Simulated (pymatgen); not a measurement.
# X-ray and neutron powder patterns of Cs₂GeF₆

Cs₂GeF₆ (space group Fm3̄m, No. 225), with a = 8.990 Å. The two patterns below are simulations from the same structure, for X-rays of 0.4592 Å and neutrons of 1.1545 Å (without magnetic scattering). The axis Q = 4π sin θ/λ doesn’t depend on the wavelength, so lines of the same planes stand at the same place.

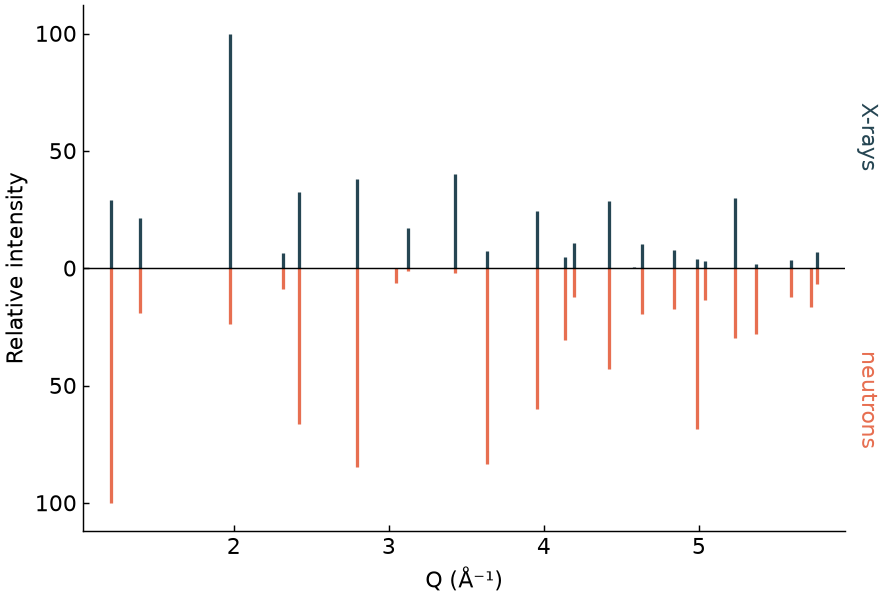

In the range that both cover, (220) (d = 3.178 Å) is the strongest line with X-rays and (111) (d = 5.190 Å) with neutrons. (511) goes from 7 % with X-rays to 83 % with neutrons. (220) goes from 100 % with X-rays to 24 % with neutrons. X-rays scatter from electrons, so Cs with 55 of them outweighs F with 9, and the atoms' scattering falls off towards high Q. Neutrons scatter from nuclei, without such a fall-off, and with scattering lengths that have nothing to do with the number of electrons: 5.4 fm for Cs, 8.2 fm for Ge and 5.7 fm for F. Both patterns are scaled to their strongest line in the range shown; lines under about 0.5 % are missing.

Measured cost of the runs behind these results (pymatgen, Cs2GeF6), all on 1 thread of Arm Neoverse V2, shared host:

| run | wall time |
| --- | --- |
| X-ray powder pattern | 1.4 s |
| neutron powder pattern | 1.4 s |
